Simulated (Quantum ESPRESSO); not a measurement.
# CuBiSeO: crystal structure

CuBiSeO (space group P4/nmm, No. 129), a = 3.948 Å and c = 8.779 Å. This is the relaxed structure, by PBE with D2 dispersion in Quantum ESPRESSO.

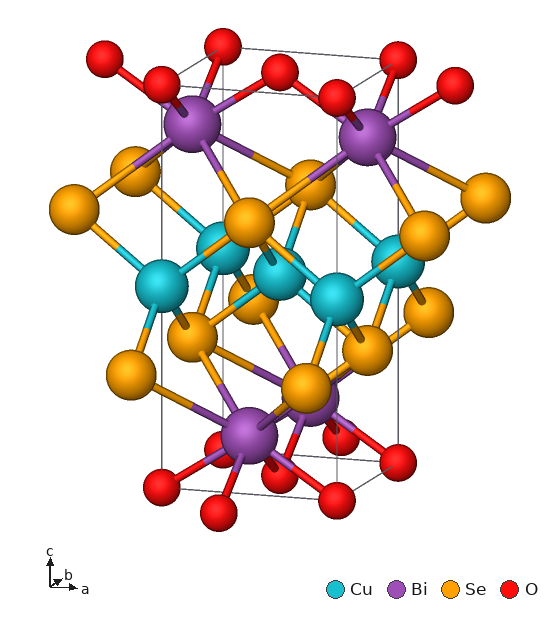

Thin lines mark the conventional cell. Atoms beyond the cell are drawn where they complete the neighbours of those inside.

## Exercises

1. By how many Se atoms is Cu surrounded, and in which shape?
2. How many O or Se atoms surround each Bi, and how are they arranged?

## Answers

1. Four Se, at the corners of a tetrahedron, 2.50 Å away.
2. Four O and four Se, at the corners of a distorted square antiprism, four at 2.35 Å and four at 3.21 Å.

The run (Quantum ESPRESSO's pw.x, cell relaxation, PBE+D2, CuBiSeO, 8 atoms, k-mesh 6×6×4, cutoff 612.3 eV) took 5.6 min on 8 MPI ranks of Intel Xeon Platinum 8259CL at 2.50GHz (Skylake/Cascade Lake), shared host.

[This study's Quantum ESPRESSO runs used version 7.5.]
